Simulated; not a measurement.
**AlGeF (triplet): from Hartree-Fock to the top rungs, cc-pVDZ**

Aim: climb from Hartree-Fock through coupled cluster for AlGeF (triplet) at one geometry and basis, and see what each rung misses.

Computed with an electronic-structure code, Gaussian basis. Level: cc-pVDZ, core rule «outside noble gas», up to 20 orbitals frozen.

Plan: UHF; CCSD(T) on ROHF; CCSD(T) on UHF; BCCD(T) on ROHF; CISD as a restricted active space (open shells left free, so some higher excitations enter); CCSDT(Q) on ROHF; CCSDT(Q) on UHF.

37 further runs of the same task are left out: 10 for a known fault of the program, 13 that didn't finish, 14 set aside as unsound or not needed. Runs told in other sessions of the task aren't counted.

### 1 The geometry

The geometry is a PBE0/def2-TZVP stationary point (not a proven minimum). No spin-orbit coupling is included. The filled d shell of Ge may be among the frozen orbitals whatever the setting's name suggests.

3 atoms, charge 0, spin multiplicity 3.

Atoms are counted from 1 here; the program's logs count them from 0.

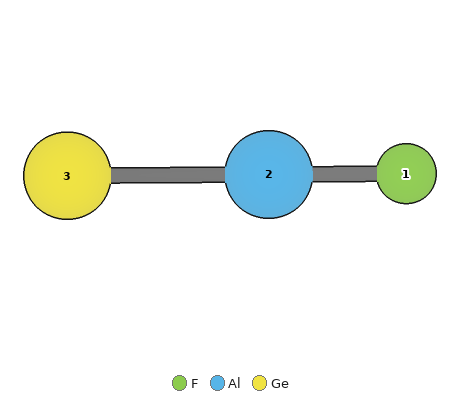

The geometry (fluorine green, aluminium blue, germanium yellow); atoms are numbered from 1 in the order of the file.

In the tables R marks a restricted open-shell determinant and U an unrestricted one; energies count from the table's Hartree-Fock row.

### 2 UHF

The input, in.yaml:

```yaml
crystal:
  periodic: [false, false, false]
  atoms:
    - {symbol: F, position_ang: [0.000000, 0.000000, -1.903100]}
    - {symbol: Al, position_ang: [0.000000, 0.000000, -0.254900]}
    - {symbol: Ge, position_ang: [0.000000, 0.000000, 2.158000]}
basis:
  gaussian: {orbitals: cc-pVDZ}
magnetization: {spin_polarized: true, initial_magnetization: 2}
hamiltonian: {xc: hf}
output: {orbitals: {seedname: orbitals}}
```

On the command line:

```
$ dft run in.yaml --threads 1 --pin off --events-out ev --progress --plain --max-ram 2393MiB
```

Output:

```text
Functional definition: HF
  name "HF"
  cite "Fock, Z. Phys. 61, 126 (1930) doi:10.1007/BF01340294"
  parent pbe
  exchange = exact_x
  correlation = 0
638 factors; integrals over basis functions are off by at most 7.2e-4 eV
mean field evaluation 1: about -65760.8580 eV, gradient 2.0e1 eV
mean field evaluation 2: about -65760.8626 eV, gradient 2.0e1 eV
mean field evaluation 4: about -65762.6957 eV, gradient 1.7e0 eV
mean field evaluation 8: about -65762.7442 eV, gradient 1.2e-1 eV
mean field evaluation 16: about -65762.7449 eV, gradient 1.9e-5 eV
mean field -65762.74485141 eV, -2416.7362977000 hartree, gradient 1.9e-5 eV, S^2 2.016363; 0 other end points of the search recorded, 0 dependent functions left out
reference -65762.74485141 eV, -2416.7362977000 hartree; 28, 26 occupied and 31, 33 virtual orbitals, 638 factors
Total energy: -65762.74485141 eV, -2416.7362977000 hartree
```

Wall time 2.1 s (1 thread of Arm Neoverse N1, shared host).

From the report: ⟨S²⟩ of the determinant 2.016 (pure triplet: 2.00).

### 3 CCSD(T) on ROHF

in.yaml, as its differences from that of step 2:

```diff
@@ -8,4 +8,4 @@
   gaussian: {orbitals: cc-pVDZ}
-magnetization: {spin_polarized: true, initial_magnetization: 2}
-hamiltonian: {xc: hf}
-output: {orbitals: {seedname: orbitals}}
+magnetization: {spin_polarized: false, initial_magnetization: 2}
+correlation: {method: ccsd_t, electrons: outside_noble_gas}
+output: {forces: true}
```

Same command.

Output:

```text
Functional definition: HF
  name "HF"
  cite "Fock, Z. Phys. 61, 126 (1930) doi:10.1007/BF01340294"
  parent pbe
  exchange = exact_x
  correlation = 0
638 factors; integrals over basis functions are off by at most 7.2e-4 eV
mean field evaluation 1: about -65760.7730 eV, gradient 2.9e1 eV
mean field evaluation 2: about -65760.7774 eV, gradient 2.9e1 eV
mean field evaluation 4: about -65762.6298 eV, gradient 1.4e0 eV
mean field evaluation 8: about -65762.6502 eV, gradient 1.7e-3 eV
mean field evaluation 16: about -65762.6437 eV, gradient 1.8e-1 eV
mean field evaluation 32: about -65760.1190 eV, gradient 3.5e0 eV
mean field evaluation 64: about -65759.8524 eV, gradient 2.5e0 eV
mean field -65762.65018882 eV, -2416.7328189140 hartree, gradient 3.3e-6 eV, S^2 2.000000; 2 other end points of the search recorded, 0 dependent functions left out
determinant -65762.65018882 eV, -2416.7328189140 hartree, with singles and doubles -65771.27382261 eV, -2417.0497316104 hartree
determinant -65760.17233818 eV, -2416.6417595822 hartree, with singles and doubles -65768.88812582 eV, -2416.9620588702 hartree
determinant -65759.91861942 eV, -2416.6324355900 hartree, with singles and doubles -65768.71548949 eV, -2416.9557146023 hartree
20 core orbitals not correlated: weight in the atoms' cores, before any rotation towards them, 1.000 or more for the frozen orbitals, at most 0.000 for the correlated occupied ones
reference -65762.65018882 eV, -2416.7328189140 hartree; 8, 6 occupied and 31, 33 virtual orbitals, 638 factors
second order -8.01163412 eV of doubles, -0.05016907 eV of singles
cycle   1  -8.62347380 eV  change    1.6e-4 eV  update   7.2e-4
cycle   2  -8.62325817 eV  change    2.2e-4 eV  update   4.5e-4
cycle   3  -8.62314860 eV  change    1.1e-4 eV  update   2.5e-4
cycle   4  -8.62324064 eV  change   -9.2e-5 eV  update   7.0e-5
cycle   5  -8.62332943 eV  change   -8.9e-5 eV  update   3.0e-5
cycle   6  -8.62332335 eV  change    6.1e-6 eV  update   1.3e-5
cycle   7  -8.62331381 eV  change    9.5e-6 eV  update   4.9e-6
cycle   8  -8.62331008 eV  change    3.7e-6 eV  update   1.7e-6
cycle   9  -8.62330989 eV  change    1.9e-7 eV  update   7.5e-7
perturbative correction -0.22833205 eV, -0.0083910482 hartree
the calculation of the forces begins
Total energy: -65771.50183077 eV, -2417.0581107556 hartree
Atom 0 at     0.000000     0.000000    -1.903100 Å, force    -0.000000    -0.000000    -1.582548 eV/Å
Atom 1 at     0.000000     0.000000    -0.254900 Å, force     0.000000     0.000000     1.086767 eV/Å
Atom 2 at     0.000000     0.000000     2.158000 Å, force    -0.000000     0.000000     0.495781 eV/Å
Dipole moment:    -0.000000    -0.000000    -0.014223 e Å
```

Wall time 15 s (1 thread of Arm Neoverse N1, shared host).

From the report: correlation -8.8516 eV; T1 0.020; largest double amplitude 0.08.

### 4 CCSD(T) on UHF

in.yaml, as its differences from that of step 3:

```diff
@@ -8,3 +8,3 @@
   gaussian: {orbitals: cc-pVDZ}
-magnetization: {spin_polarized: false, initial_magnetization: 2}
+magnetization: {spin_polarized: true, initial_magnetization: 2}
 correlation: {method: ccsd_t, electrons: outside_noble_gas}
```

Launched as before.

Output:

```text
Functional definition: HF
  name "HF"
  cite "Fock, Z. Phys. 61, 126 (1930) doi:10.1007/BF01340294"
  parent pbe
  exchange = exact_x
  correlation = 0
638 factors; integrals over basis functions are off by at most 7.2e-4 eV
mean field evaluation 1: about -65760.8580 eV, gradient 2.0e1 eV
mean field evaluation 2: about -65760.8626 eV, gradient 2.0e1 eV
mean field evaluation 4: about -65762.6957 eV, gradient 1.7e0 eV
mean field evaluation 8: about -65762.7442 eV, gradient 1.2e-1 eV
mean field evaluation 16: about -65762.7301 eV, gradient 6.6e-1 eV
mean field evaluation 32: about -65760.2968 eV, gradient 2.8e-4 eV
mean field evaluation 64: about -65760.0837 eV, gradient 2.9e-3 eV
mean field -65762.74485141 eV, -2416.7362977000 hartree, gradient 2.4e-6 eV, S^2 2.016363; 2 other end points of the search recorded, 0 dependent functions left out
determinant -65762.74485141 eV, -2416.7362977000 hartree, with singles and doubles -65771.28048790 eV, -2417.0499765552 hartree
determinant -65760.29676999 eV, -2416.6463323669 hartree, with singles and doubles -65768.89697172 eV, -2416.9623839510 hartree
determinant -65760.08372976 eV, -2416.6385032831 hartree, with singles and doubles -65768.71377587 eV, -2416.9556516278 hartree
20 core orbitals not correlated: weight in the atoms' cores, before any rotation towards them, 1.000 or more for the frozen orbitals, at most 0.000 for the correlated occupied ones
reference -65762.74485141 eV, -2416.7362977000 hartree; 8, 6 occupied and 31, 33 virtual orbitals, 638 factors
second order -7.94443851 eV of doubles, -0.00000000 eV of singles
cycle   1  -8.53592094 eV  change   -2.8e-4 eV  update   1.3e-3
cycle   2  -8.53566579 eV  change    2.6e-4 eV  update   9.2e-4
cycle   3  -8.53565807 eV  change    7.7e-6 eV  update   5.3e-4
cycle   4  -8.53582738 eV  change   -1.7e-4 eV  update   1.6e-4
cycle   5  -8.53603118 eV  change   -2.0e-4 eV  update   6.4e-5
cycle   6  -8.53604747 eV  change   -1.6e-5 eV  update   2.9e-5
cycle   7  -8.53602167 eV  change    2.6e-5 eV  update   1.1e-5
cycle   8  -8.53601265 eV  change    9.0e-6 eV  update   3.4e-6
cycle   9  -8.53601199 eV  change    6.6e-7 eV  update   1.1e-6
cycle  10  -8.53601277 eV  change   -7.9e-7 eV  update   4.4e-7
perturbative correction -0.22549284 eV, -0.0082867091 hartree
the calculation of the forces begins
Total energy: -65771.50635703 eV, -2417.0582770927 hartree
Atom 0 at     0.000000     0.000000    -1.903100 Å, force     0.000000     0.000000    -1.582130 eV/Å
Atom 1 at     0.000000     0.000000    -0.254900 Å, force    -0.000000     0.000000     1.083014 eV/Å
Atom 2 at     0.000000     0.000000     2.158000 Å, force     0.000000     0.000000     0.499116 eV/Å
Dipole moment:     0.000000     0.000000    -0.015948 e Å
```

Wall time 16 s (1 thread of Arm Neoverse N1, shared host).

From the report: ⟨S²⟩ of the determinant 2.016 (pure triplet: 2.00); correlation -8.7615 eV; T1 0.021; largest double amplitude 0.08.

### 5 BCCD(T) on ROHF

in.yaml, as its differences from that of step 4:

```diff
@@ -8,4 +8,3 @@
   gaussian: {orbitals: cc-pVDZ}
-magnetization: {spin_polarized: true, initial_magnetization: 2}
-correlation: {method: ccsd_t, electrons: outside_noble_gas}
-output: {forces: true}
+magnetization: {spin_polarized: false, initial_magnetization: 2}
+correlation: {method: bccd_t, electrons: outside_noble_gas}
```

Same command.

Output:

```text
Functional definition: HF
  name "HF"
  cite "Fock, Z. Phys. 61, 126 (1930) doi:10.1007/BF01340294"
  parent pbe
  exchange = exact_x
  correlation = 0
638 factors; integrals over basis functions are off by at most 7.2e-4 eV
mean field evaluation 1: about -65760.7730 eV, gradient 2.9e1 eV
mean field evaluation 2: about -65760.7774 eV, gradient 2.9e1 eV
mean field evaluation 4: about -65762.6298 eV, gradient 1.4e0 eV
mean field evaluation 8: about -65762.6502 eV, gradient 1.7e-3 eV
mean field evaluation 16: about -65762.6437 eV, gradient 1.8e-1 eV
mean field evaluation 32: about -65760.1190 eV, gradient 3.5e0 eV
mean field evaluation 64: about -65759.8524 eV, gradient 2.5e0 eV
mean field -65762.65018882 eV, -2416.7328189140 hartree, gradient 3.3e-6 eV, S^2 2.000000; 2 other end points of the search recorded, 0 dependent functions left out
determinant -65762.65018882 eV, -2416.7328189140 hartree, with singles and doubles -65771.27382261 eV, -2417.0497316104 hartree
determinant -65760.17233818 eV, -2416.6417595822 hartree, with singles and doubles -65768.88812582 eV, -2416.9620588702 hartree
determinant -65759.91861942 eV, -2416.6324355900 hartree, with singles and doubles -65768.71548949 eV, -2416.9557146023 hartree
20 core orbitals not correlated: weight in the atoms' cores, before any rotation towards them, 1.000 or more for the frozen orbitals, at most 0.000 for the correlated occupied ones
reference -65762.65018882 eV, -2416.7328189140 hartree; 8, 6 occupied and 31, 33 virtual orbitals, 638 factors
second order -8.01163412 eV of doubles, -0.05016907 eV of singles
cycle   1  -8.59909763 eV  change    2.5e-2 eV  update   1.2e-2
cycle   2  -8.59898238 eV  change    1.2e-4 eV  update   3.1e-3
cycle   3  -8.59948735 eV  change   -5.0e-4 eV  update   1.1e-3
cycle   4  -8.59845211 eV  change    1.0e-3 eV  update   3.0e-4
cycle   5  -8.59845024 eV  change    1.9e-6 eV  update   1.4e-4
cycle   6  -8.59849731 eV  change   -4.7e-5 eV  update   6.2e-5
cycle   7  -8.59849714 eV  change    1.8e-7 eV  update   3.7e-5
cycle   8  -8.59849155 eV  change    5.6e-6 eV  update   1.9e-5
cycle   9  -8.59849023 eV  change    1.3e-6 eV  update   7.2e-6
perturbative correction -0.25689514 eV, -0.0094407222 hartree
Total energy: -65771.50557419 eV, -2417.0582483237 hartree
```

Run time: 8 s. Hardware: 1 thread of Arm Neoverse N1, shared host.

From the report: correlation -8.8554 eV; largest double amplitude 0.08.

[end of part 1 of 2]
